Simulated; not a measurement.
# LaC₂: Eliashberg function

LaC₂ in the tetragonal space group I4/mmm; a = 3.892 Å and c = 6.530 Å. Computed with PBEsol: phonons by linear response on 3 × 3 × 3 wavevectors and couplings interpolated to a 16 × 16 × 16 mesh, at the computed lattice constants.

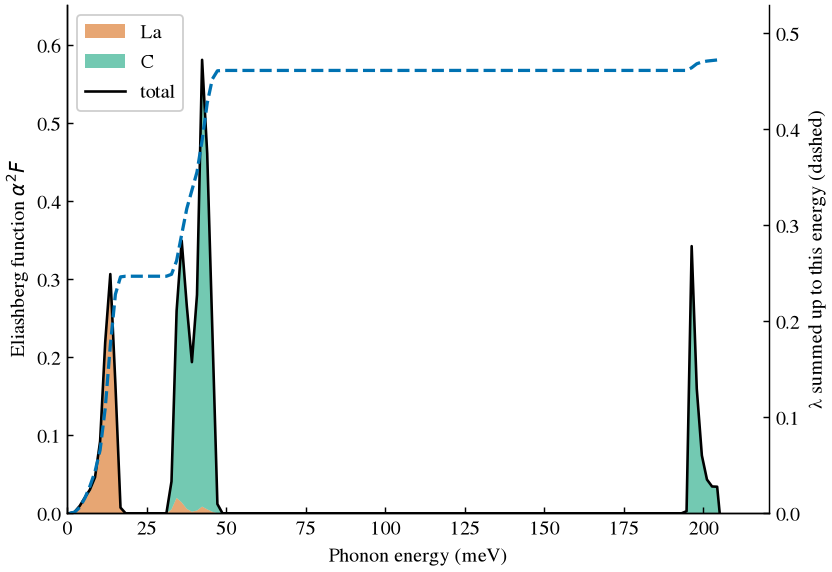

α²F counts the phonons at each energy, weighted by how strongly they scatter electrons at the Fermi level; λ is twice the integral of α²F(ω)/ω. The dashed line ends at λ = 0.47. Half of it comes from phonons under 15.9 meV, although α²F peaks at 42.5 meV: each phonon counts with one over its energy. La accounts for 51 % of λ. The logarithmic mean of the phonon energies, weighted by the coupling, is 21.2 meV. With μ* = 0.1 for the Coulomb repulsion the Allen–Dynes formula turns these numbers into a superconducting transition near 2 K, an estimate that depends strongly on λ and μ*. The density of states at the Fermi level is 0.50 per eV, spin and cell.

The run (DFPT phonons and electron-phonon coupling, PBEsol, LaC2, 3 atoms, k-mesh 9×9×9, cutoff 420 eV, q-mesh 3×3×3, dense mesh 16×16×16) took 5.2 min on 8 threads of Arm Neoverse V2, shared host.
